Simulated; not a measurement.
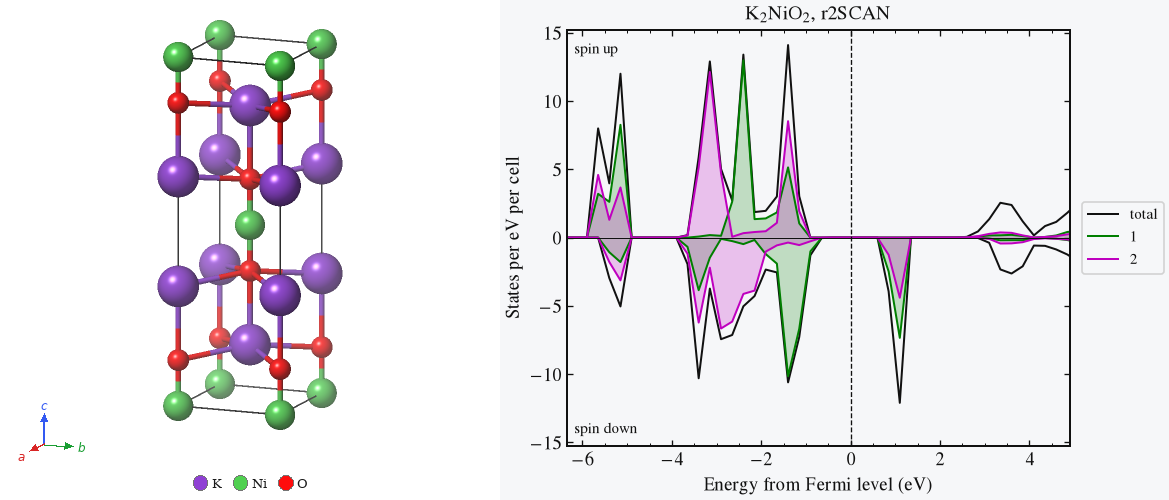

Density of states, beside the structure. Energies are counted from the Fermi level. The partial curves are projected on Löwdin-orthogonalised atomic shells. Spin-down states are drawn negative.

System: K₂NiO₂, space group I4/mmm (No. 139), 10 atoms in the cell, a database entry, rescaled.

Method: DFT with r2SCAN, PAW plane waves, spin-polarised, 4×3×8 k mesh, 500 eV cutoff, Fermi-Dirac smearing of 0.08 eV.

Assign each number in the legend. The candidates: Ni, O.

Answer. 1 is Ni; 2 is O.

Is there a gap at the Fermi level, and how wide?

Answer. There is a gap; over the k points computed it is 1.62 eV.

Gaps of Fe, Co and Ni magnets come out somewhat low on these PAW datasets. The run kept no symmetry, so the electronic state (orbital or magnetic order) can be less symmetric than the lattice.

Time and hardware: the run behind this (10 atoms in its input) took 4.5 min of wall time on 2 threads (processor not recorded). The program was a development build.
